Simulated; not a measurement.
# ZrO2 (Cubic zirconia, Fm-3m): converging a phonon calculation, part 2 of 3

How do the frequencies of ZrO2 (Cubic zirconia, Fm-3m) move with q mesh, k mesh and cutoff?

DFT LDA, scalar-relativistic, plane waves, PAW; PAW set soft_1.

So far, highest frequency on the path or at a solved wavevector (cm⁻¹): step 3 (response at finite wavevector) 692; step 4 (q mesh 2×2×2) 692; step 5 (k-mesh 9×9×9, q mesh 3×3×3) 691. The relaxed cell has a = 5.026 Å (conventional setting).

The database entry behind the starting cell differs from later determinations by our own check (about 0.5 % short), so it need not match the best structure at ambient conditions.

## (6) Another k mesh, k-mesh 2×2×2, q mesh 2×2×2

The k mesh is changed to 2×2×2 on a small fixed q mesh, to find the coarsest that serves.

File input.yaml:

```yaml
crystal:
  lattice:
    - [0.0, 2.5132368854, 2.5132368854]
    - [2.5132368854, 0.0, 2.5132368854]
    - [2.5132368854, 2.5132368854, 0.0]
  atoms:
    - { symbol: Zr, position: [0.0, 0.0, 0.0] }
    - { symbol: O, position: [0.25, 0.25, 0.25] }
    - { symbol: O, position: [0.75, 0.75, 0.75] }
kpoints:
  mp_grid: { grid: [2, 2, 2] }
hamiltonian:
  xc: lda
  pseudopotentials: { kind: paw, paw: { folder: soft_1 }, xc_functional: pbe }
scf:
  occupations: { method: fixed }
output:
  eigenvalues: true
phonons:
  method: dfpt
  dielectric: true
  rigid_motions: translations
  qmesh: [2, 2, 2]
  temperatures: { t_max: 1000, t_step: 50 }
  qpath:
    path:
      - [[0.0, 0.0, 0.0], [0.5, 0.0, 0.5], [0.625, 0.25, 0.625]]
      - [[0.375, 0.375, 0.75], [0.0, 0.0, 0.0], [0.5, 0.5, 0.5], [0.5, 0.25, 0.75], [0.5, 0.0, 0.5]]
    npoints: 10
```

Command:

```bash
$ dft run input.yaml --threads 8 --pin off --max-ram 16384MiB --backend cpu --events-out ev --progress --plain --runs-dir out
```

Numbers of over 12 decimals in the logs are rounded to 6 here.

The program printed:

```text
[...]
Crystal: 3 atoms, lattice volume = 31.749 Å³
Basis set: ecut = 420 eV, 609 PW (Γ), exchange–correlation on 48×48×48 points (8 copies of the dense FFT grid, shifted against one another)
Bands: 16, of which v1, the nominal top of the filled ones, is band 12 counted from 1 (11 counted from 0)
Symmetry: 48 space group operations
k-points: 5 of 8 (irreducible under 4 space group operations)
[...]
SCF iter   1: F=—  HF=-5193.225668 eV  |F-HF|=—  |Δ(HF+E_count)|=         —  Δρ=6.44e-2  dr2=1.26e0  ethr=3.10e-3  ⟨swp⟩=4.0  Hψ=355  notcnv=0  defer=10
[...]
SCF iter   8: F=-5192.972314 eV  HF=-5192.972314 eV  |F-HF|=2.00e-11  |Δ(HF+E_count)|=   8.26e-9  Δρ=7.48e-7  dr2=3.23e-11  ethr=1.00e-12  ⟨swp⟩=7.2  Hψ=555  notcnv=0
SCF 1 converged in 8 iterations: F = -5192.972314 eV  dr2 = 3.23e-11
[...]
DFPT response loops at Γ: preconditioner auto → none (the input reference at scf.mixing.eps_inf says where Resta's filter doesn't serve); β = 0.50; Broyden in place of MSR1
── the response to a field inside a basis, on 6×6×6 k-points: an SCF that follows is theirs, and a resumed run solves both again ──
Bands: 13, of which v1, the nominal top of the filled ones, is band 12 counted from 1 (11 counted from 0)
k-points: 28 of 216 (irreducible under 12 space group operations)
[...]
Eigensolver: Dense (28 Hₖ)
SCF iter   1: F=—  HF=-5193.607862 eV  |F-HF|=—  |Δ(HF+E_count)|=         —  Δρ=1.65e-2  dr2=9.37e-2  ethr=1.00e-1
[...]
SCF iter   6: F=-5193.583794 eV  HF=-5193.583794 eV  |F-HF|=8.43e-9  |Δ(HF+E_count)|=   1.77e-8  Δρ=4.83e-6  dr2=9.63e-9  ethr=5.65e-10
SCF 1 converged in 6 iterations: F = -5193.583794 eV  dr2 = 9.63e-9
[...]
WARN: field response: ε∞ stands inside a basis, on 6×6×6 points; the force constants stand on the 2×2×2 k-mesh, whose period is 9.10 times the interband length at k = (0.0000, 0.0000, -0.5000), direct gap 5.469 eV, under 14: take them and everything formed from them as unconverged, and compare with a denser kpoints.mp_grid
[...]
SCF converged after 8 iterations
Free energy (F): -5192.972314 eV
[...]
Internal energy: -5192.972314 eV  (E = F + TS)
E sigma→0 (E₀):  -5192.972314 eV
Fermi energy:    12.552186 eV
[...]
--- Band table (eV; the first three rows and the last of 5) ---
  k-point 0: bands = [... 8 lower, 6.9447, 11.9817, 11.9817, 11.9817, 15.6024, 15.6024, 19.0567, 22.1800]
  k-point 1: bands = [... 8 lower, 9.8610, 9.9605, 10.8317, 10.8317, 16.3007, 16.3007, 18.7312, 21.2026]
  k-point 2: bands = [... 8 lower, 9.2559, 10.9036, 10.9036, 12.5522, 16.1210, 17.0854, 18.4903, 19.9175]
  k-point 4: bands = [... 8 lower, 9.2559, 10.9036, 10.9036, 12.5522, 16.1210, 17.0854, 18.4903, 19.9175]
--- Phonons (Γ-DFPT): 2 representative perturbations + reference, on 5 of 8 k-points (Σ response iterations 6) ---
  k mesh reduced under 4 symmetry operations, with k and −k counted as one. Each operation leaves every solved perturbation unchanged. A smaller set is not considered because the run solves the response to a homogeneous field
  ASR residual: 7.007e-5 → 0.000e0 eV/Å²; symmetrization residual: 1.912e-6 eV/Å²
  ASR residual per site (eV/Å²): 7.01e-5 5.11e-5 5.11e-5
  Γ frequencies (cm⁻¹): -156.03 -156.03 -156.03 0.00 0.00 0.00 585.62 585.62 585.62
  ε∞ (high-frequency dielectric tensor):
        5.804118     0.000000     0.000000
        0.000000     5.804118     0.000000
        0.000000     0.000000     5.804118
  softest optical mode at Γ: -156.03 cm⁻¹; the repairs (sum rule, projections) moved no ω² at Γ by more than (1.08 cm⁻¹)²
  Born effective charges Z* (e; rows j = field, columns β = displacement):
    site 0:
         5.74213    0.00000   -0.00000
        -0.00000    5.74213    0.00000
         0.00000    0.00000    5.74213
    site 1:
        -2.87107   -0.00000    0.00000
         0.00000   -2.87107   -0.00000
        -0.00000   -0.00000   -2.87107
    site 2:
        -2.87107   -0.00000   -0.00000
         0.00000   -2.87107   -0.00000
        -0.00000   -0.00000   -2.87107
  Z* charge neutrality: 4.665e-4 e pre-enforcement
  solved inside a basis spanned on kpoints, on 6×6×6 k-points, its susceptibility summed on 8×8×8: ε∞ is read to err by 1.6e-2, Z* by 2.5e-2 e (field_mesh: kpoints solves on kpoints); Z* is corrected for what the basis lacks
  optical modes at Γ without the LO–TO term, one row a degenerate level:
      ω (cm⁻¹)  modes    IR ((D/Å)²/amu)
       -156.03      3            96.3360
        585.62      3             0.0000
  optical modes at Γ + LO–TO along q̂ = [1.0000, 0.0000, 0.0000]:
      ω (cm⁻¹)  modes    IR ((D/Å)²/amu)
       -156.03      2            64.2240
        585.62      3             0.0000
        589.34      1            32.1120
  optical modes at Γ + LO–TO along q̂ = [0.0000, 1.0000, 0.0000]:
      ω (cm⁻¹)  modes    IR ((D/Å)²/amu)
       -156.03      2            64.2240
        585.62      3             0.0000
        589.34      1            32.1120
  optical modes at Γ + LO–TO along q̂ = [0.0000, 0.0000, 1.0000]:
      ω (cm⁻¹)  modes    IR ((D/Å)²/amu)
       -156.03      2            64.2240
        585.62      3             0.0000
        589.34      1            32.1120
--- Phonons (arbitrary-q DFPT): 3 irreducible q on the 2×2×2 mesh ---
[...]
interpolated dispersion: 63 rows × 9 modes
[...]
```

The job ended after 3.3 s (8 threads of Arm Neoverse V2, shared host; peak memory 0.43 GiB).

The run finished; it serves as a test, and its numbers are not taken as the result.

## (7) Another k mesh, k-mesh 4×4×4, q mesh 2×2×2

The k mesh is changed to 4×4×4 on a small fixed q mesh, to find the coarsest that serves.

Changes to input.yaml since step 6:

```diff
@@ -10,3 +10,3 @@
 kpoints:
-  mp_grid: { grid: [2, 2, 2] }
+  mp_grid: { grid: [4, 4, 4] }
 hamiltonian:
```

The program printed:

```text
[...]
Crystal: 3 atoms, lattice volume = 31.749 Å³
Basis set: ecut = 420 eV, 609 PW (Γ), exchange–correlation on 48×48×48 points (8 copies of the dense FFT grid, shifted against one another)
Bands: 16, of which v1, the nominal top of the filled ones, is band 12 counted from 1 (11 counted from 0)
Symmetry: 48 space group operations
k-points: 18 of 64 (irreducible under 4 space group operations, time reversal used)
[...]
SCF iter   1: F=—  HF=-5193.751419 eV  |F-HF|=—  |Δ(HF+E_count)|=         —  Δρ=5.61e-2  dr2=9.29e-1  ethr=3.10e-3  ⟨swp⟩=4.0  Hψ=1267  notcnv=0  defer=36
[...]
SCF iter   9: F=-5193.578811 eV  HF=-5193.578811 eV  |F-HF|=1.82e-12  |Δ(HF+E_count)|=  7.64e-11  Δρ=5.10e-8  dr2=7.66e-13  ethr=1.00e-12  ⟨swp⟩=7.5  Hψ=1660  notcnv=0
SCF 1 converged in 9 iterations: F = -5193.578811 eV  dr2 = 7.66e-13
[...]
Bands: 13, of which v1, the nominal top of the filled ones, is band 12 counted from 1 (11 counted from 0)
k-points: 28 of 216 (irreducible under 12 space group operations)
[...]
Eigensolver: Dense (28 Hₖ)
SCF iter   1: F=—  HF=-5193.583443 eV  |F-HF|=—  |Δ(HF+E_count)|=         —  Δρ=7.62e-4  dr2=2.63e-5  ethr=1.00e-1
[...]
SCF iter   4: F=-5193.583437 eV  HF=-5193.583437 eV  |F-HF|=4.57e-9  |Δ(HF+E_count)|=   1.08e-6  Δρ=1.66e-5  dr2=2.54e-8  ethr=1.91e-8
SCF 1 converged in 4 iterations: F = -5193.583437 eV  dr2 = 2.54e-8
[...]
SCF converged after 9 iterations
Free energy (F): -5193.578811 eV
[...]
Internal energy: -5193.578811 eV  (E = F + TS)
E sigma→0 (E₀):  -5193.578811 eV
Fermi energy:    12.359032 eV
[...]
--- Band table (eV; the first three rows and the last of 18) ---
  k-point 0: bands = [... 8 lower, 6.8559, 11.8031, 11.8031, 11.8031, 15.7097, 15.7097, 19.0098, 22.2153]
  k-point 1: bands = [... 8 lower, 8.3772, 10.6802, 10.9871, 10.9871, 16.4816, 16.4816, 19.3484, 21.4989]
  k-point 2: bands = [... 8 lower, 9.7232, 9.8142, 10.6735, 10.6735, 16.4104, 16.4104, 18.8328, 21.2323]
  k-point 17: bands = [... 8 lower, 9.8959, 9.8959, 10.9222, 12.1446, 16.8666, 17.0416, 19.0001, 19.0001]
[...]
ASR residual: 3.536e-5 → 0.000e0 eV/Å²; symmetrization residual: 3.082e-7 eV/Å²
  ASR residual per site (eV/Å²): 3.54e-5 2.81e-5 2.81e-5
  Γ frequencies (cm⁻¹): 0.00 0.00 0.00 261.62 261.62 261.62 580.23 580.23 580.23
  ε∞ (high-frequency dielectric tensor):
        5.802621    -0.000000    -0.000000
       -0.000000     5.802621     0.000000
       -0.000000     0.000000     5.802621
  ε⁰ (static dielectric tensor: ions relaxed, cell fixed):
       37.323600    -0.000000    -0.000000
       -0.000000    37.323600     0.000000
       -0.000000     0.000000    37.323600
  ε⁰ − ε∞ (ionic part):
       31.520979    -0.000000    -0.000000
       -0.000000    31.520979     0.000000
       -0.000000     0.000000    31.520979
[...]
Born effective charges Z* (e; rows j = field, columns β = displacement):
    site 0:
         5.74248    0.00000    0.00000
        -0.00000    5.74248   -0.00000
         0.00000    0.00000    5.74248
    site 1:
        -2.87124   -0.00000   -0.00000
         0.00000   -2.87124    0.00000
         0.00000   -0.00000   -2.87124
    site 2:
        -2.87124   -0.00000   -0.00000
         0.00000   -2.87124    0.00000
        -0.00000   -0.00000   -2.87124
  Z* charge neutrality: 3.027e-4 e pre-enforcement
[...]
optical modes at Γ without the LO–TO term, one row a degenerate level:
      ω (cm⁻¹)  modes    IR ((D/Å)²/amu)
        261.62      3            96.3478
        580.23      3             0.0000
  optical modes at Γ + LO–TO along q̂ = [1.0000, 0.0000, 0.0000]:
      ω (cm⁻¹)  modes    IR ((D/Å)²/amu)
        261.62      2            64.2319
        580.23      3             0.0000
        663.52      1            32.1159
  optical modes at Γ + LO–TO along q̂ = [0.0000, 1.0000, 0.0000]:
      ω (cm⁻¹)  modes    IR ((D/Å)²/amu)
        261.62      2            64.2319
        580.23      3             0.0000
        663.52      1            32.1159
  optical modes at Γ + LO–TO along q̂ = [0.0000, 0.0000, 1.0000]:
      ω (cm⁻¹)  modes    IR ((D/Å)²/amu)
        261.62      2            64.2319
        580.23      3             0.0000
        663.52      1            32.1159
--- Phonons (arbitrary-q DFPT): 3 irreducible q on the 2×2×2 mesh ---
[...]
interpolated dispersion: 63 rows × 9 modes
[...]
```

Wall time 4.1 s (8 threads); peak memory 0.42 GiB.

The run finished; it serves as a test, and its numbers are not taken as the result.

## (8) Another k mesh, k-mesh 6×6×6, q mesh 2×2×2

The k mesh is changed to 6×6×6 on a small fixed q mesh, to find the coarsest that serves.

Changes to input.yaml since step 7:

```diff
@@ -10,3 +10,3 @@
 kpoints:
-  mp_grid: { grid: [4, 4, 4] }
+  mp_grid: { grid: [6, 6, 6] }
 hamiltonian:
```

The program printed:

```text
[...]
Crystal: 3 atoms, lattice volume = 31.749 Å³
Basis set: ecut = 420 eV, 609 PW (Γ), exchange–correlation on 48×48×48 points (8 copies of the dense FFT grid, shifted against one another)
Bands: 16, of which v1, the nominal top of the filled ones, is band 12 counted from 1 (11 counted from 0)
Symmetry: 48 space group operations
[...]
ω (cm⁻¹)  modes    IR ((D/Å)²/amu)
[...]
663.81      1            32.1157
  optical modes at Γ + LO–TO along q̂ = [0.0000, 0.0000, 1.0000]:
      ω (cm⁻¹)  modes    IR ((D/Å)²/amu)
        262.37      2            64.2315
        580.29      3             0.0000
        663.81      1            32.1157
--- Phonons (arbitrary-q DFPT): 3 irreducible q on the 2×2×2 mesh ---
[...]
interpolated dispersion: 63 rows × 9 modes
[...]
[key lines of the parts left out:]
SCF converged after 9 iterations
Free energy (F): -5193.579362 eV
Fermi energy:    12.358969 eV
```

Run time: 6.1 s. Hardware: 8 threads; peak memory 0.48 GiB; 38 s of CPU time.

A gap read on the k-mesh alone can miss the band edges.

The highest optical mode at the zone centre (no LO-TO term) is 580.3 cm⁻¹, -0.0 cm⁻¹ against the base run.

## (9) Another k mesh, q mesh 2×2×2

The k mesh is changed to 8×8×8 on a small fixed q mesh, to find the coarsest that serves.

Changes to input.yaml since step 8:

```diff
@@ -10,3 +10,3 @@
 kpoints:
-  mp_grid: { grid: [6, 6, 6] }
+  mp_grid: { grid: [8, 8, 8] }
 hamiltonian:
```

The program printed:

```text
[...]
Crystal: 3 atoms, lattice volume = 31.749 Å³
Basis set: ecut = 420 eV, 609 PW (Γ), exchange–correlation on 48×48×48 points (8 copies of the dense FFT grid, shifted against one another)
Bands: 16, of which v1, the nominal top of the filled ones, is band 12 counted from 1 (11 counted from 0)
Symmetry: 48 space group operations
[...]
ω (cm⁻¹)  modes    IR ((D/Å)²/amu)
[...]
663.97      1            32.1253
  optical modes at Γ + LO–TO along q̂ = [0.0000, 0.0000, 1.0000]:
      ω (cm⁻¹)  modes    IR ((D/Å)²/amu)
        262.41      2            64.2506
        580.30      3             0.0000
        663.97      1            32.1253
--- Phonons (arbitrary-q DFPT): 3 irreducible q on the 2×2×2 mesh ---
[...]
interpolated dispersion: 63 rows × 9 modes
[...]
[key lines of the parts left out:]
SCF converged after 9 iterations
Free energy (F): -5193.579285 eV
Fermi energy:    12.358904 eV
```

Run time: 6.9 s. Hardware: 8 threads; peak memory 0.55 GiB; 47 s of CPU time.

Frequencies (cm⁻¹) solved at each irreducible wavevector; negative means imaginary. Frequencies by wavevector, by row:

```tsv
q in reciprocal lattice units	star	mode 1	mode 2	mode 3	mode 4	mode 5	mode 6	mode 7	mode 8	mode 9
0 0 0	1	0	0	0	262.4	262.4	262.4	580.3	580.3	580.3
0 0 -0.5	4	126.3	126.3	266.8	408.2	408.2	515.1	515.3	515.3	593.6
0 -0.5 -0.5	3	-193	137.9	137.9	318.7	318.7	359.4	562.5	562.5	691.8
```

The highest optical mode at the zone centre (no LO-TO term) is 580.3 cm⁻¹, +0.0 cm⁻¹ against the base run.

## (10) Another k mesh, k-mesh 12×12×12, q mesh 2×2×2

The k mesh is changed to 12×12×12 on a small fixed q mesh, to find the coarsest that serves.

Changes to input.yaml since step 9:

```diff
@@ -10,3 +10,3 @@
 kpoints:
-  mp_grid: { grid: [8, 8, 8] }
+  mp_grid: { grid: [12, 12, 12] }
 hamiltonian:
```

The program printed:

```text
[...]
Crystal: 3 atoms, lattice volume = 31.749 Å³
Basis set: ecut = 420 eV, 609 PW (Γ), exchange–correlation on 48×48×48 points (8 copies of the dense FFT grid, shifted against one another)
Bands: 16, of which v1, the nominal top of the filled ones, is band 12 counted from 1 (11 counted from 0)
Symmetry: 48 space group operations
[...]
ω (cm⁻¹)  modes    IR ((D/Å)²/amu)
[...]
663.89      1            32.1253
  optical modes at Γ + LO–TO along q̂ = [0.0000, 0.0000, 1.0000]:
      ω (cm⁻¹)  modes    IR ((D/Å)²/amu)
        262.42      2            64.2505
        580.31      3             0.0000
        663.89      1            32.1253
--- Phonons (arbitrary-q DFPT): 3 irreducible q on the 2×2×2 mesh ---
[...]
interpolated dispersion: 63 rows × 9 modes
[...]
[key lines of the parts left out:]
SCF converged after 9 iterations
Free energy (F): -5193.579265 eV
Fermi energy:    12.358899 eV
```

The job ended after 19 s (8 threads; peak memory 1 GiB; 2.2 min of CPU time).

Frequencies (cm⁻¹) solved at each irreducible wavevector; negative means imaginary. Frequencies by wavevector, by row:

```tsv
q in reciprocal lattice units	star	mode 1	mode 2	mode 3	mode 4	mode 5	mode 6	mode 7	mode 8	mode 9
0 0 0	1	0	0	0	262.4	262.4	262.4	580.3	580.3	580.3
0 0 -0.5	4	126.3	126.3	266.8	408.2	408.2	515.1	515.3	515.3	593.6
0 -0.5 -0.5	3	-193	137.9	137.9	318.7	318.7	359.4	562.5	562.5	691.8
```

The highest optical mode at the zone centre (no LO-TO term) is 580.3 cm⁻¹, +0.0 cm⁻¹ against the base run.

## (11) Side by side

Times are for 8 threads of Arm Neoverse V2, shared host. The series side by side:

```tsv
no.	k-mesh	lowest mode on the q mesh (acoustic modes at Γ apart) (cm⁻¹)	highest frequency on the path or at a solved wavevector (cm⁻¹)	time	memory (GiB)
1	6×6×6	-193.2	691.8	6.1 s	0.48
2	8×8×8	-193.0	691.8	6.9 s	0.55
3	12×12×12	-193	691.8	19 s	1.0
```

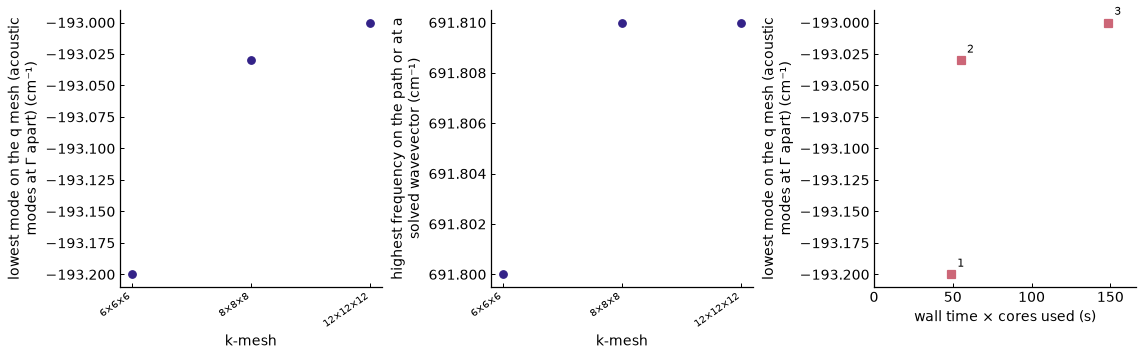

The series as plots; the last panel sets the first result against cost, with the runs numbered as in the table.

The phonon density of states has structure finer than the step of the table below, so its rows give means over 50 cm⁻¹, whole bins alone (the curve runs from -195 to 695 cm⁻¹). Peaks (cm⁻¹: height): 6×6×6 135.0: 0.0534, 265.0: 0.0237, 575.0: 0.0325; 8×8×8 135.0: 0.0533, 265.0: 0.0237, 575.0: 0.0325; 12×12×12 135.0: 0.0533, 265.0: 0.0237, 575.0: 0.0325.

The runs together. Table of phonon density of states by wavenumber; means over each step; values in 1/cm⁻¹/cell:

```tsv
wavenumber (cm⁻¹)	6×6×6	8×8×8	12×12×12
-150	3.9e-4	3.9e-4	3.9e-4
-100	3.3e-4	3.3e-4	3.3e-4
-50	2.4e-4	2.4e-4	2.4e-4
0	2.9e-4	2.9e-4	2.9e-4
50	0.00111	0.00111	0.00111
100	0.00969	0.00969	0.00969
150	0.0238	0.0238	0.0238
200	0.0110	0.0110	0.0110
250	0.0163	0.0163	0.0163
300	0.0204	0.0204	0.0204
350	0.0134	0.0134	0.0134
400	0.0112	0.0112	0.0112
450	0.00872	0.00872	0.00872
500	0.0111	0.0111	0.0111
550	0.0167	0.0167	0.0167
600	0.0206	0.0206	0.0206
650	0.0129	0.0129	0.0129
```

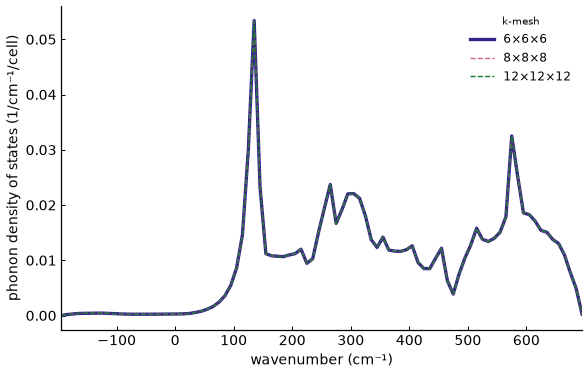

Phonon density of states against wavenumber.

The runs together, line O. Partial phonon density of states, O against wavenumber; read off at these points; values in 1/cm⁻¹/cell:

```tsv
wavenumber (cm⁻¹)	6×6×6	8×8×8	12×12×12
-150.0	2.8e-4	3.0e-4	3.0e-4
-100.0	3.8e-4	3.8e-4	3.7e-4
-50.0	3.5e-4	3.4e-4	3.4e-4
0.0	1.2e-5	1.1e-5	1.1e-5
50.0	3.2e-4	3.3e-4	3.3e-4
100.0	9.2e-4	9.3e-4	9.3e-4
150.0	0.00168	0.00167	0.00167
200.0	0.00221	0.00221	0.00221
250.0	0.00585	0.00584	0.00582
300.0	0.0153	0.0153	0.0153
311.8	0.0159	0.0159	0.0159
350.0	0.0113	0.0113	0.0113
400.0	0.0119	0.0118	0.0118
450.0	0.0102	0.0102	0.0102
500.0	0.0111	0.0111	0.0111
550.0	0.0146	0.0146	0.0146
577.8	0.0291	0.0291	0.0291
600.0	0.0186	0.0186	0.0186
650.0	0.0122	0.0122	0.0122
700.0	3.8e-4	3.9e-4	3.9e-4
```

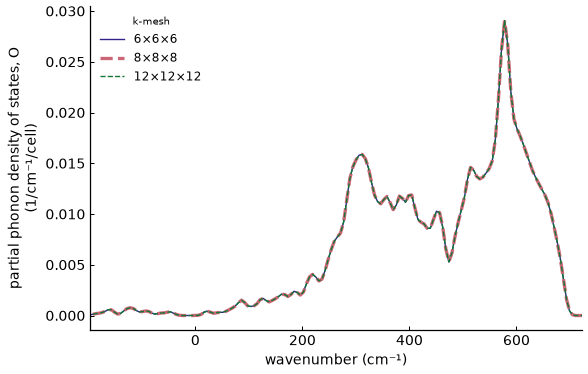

Partial phonon density of states, O, plotted against wavenumber.

[end of part 2 of 3]

[Logs are printed without paths, hosts, clocks, repeated set-up lines and the standing remarks that a program may print on its own settings, such as how far it seeks lower states.]

[Hosts, paths, dates, database ids (printed as entryN), source tags and the programs' standing remarks are cut or masked in the printed files.]
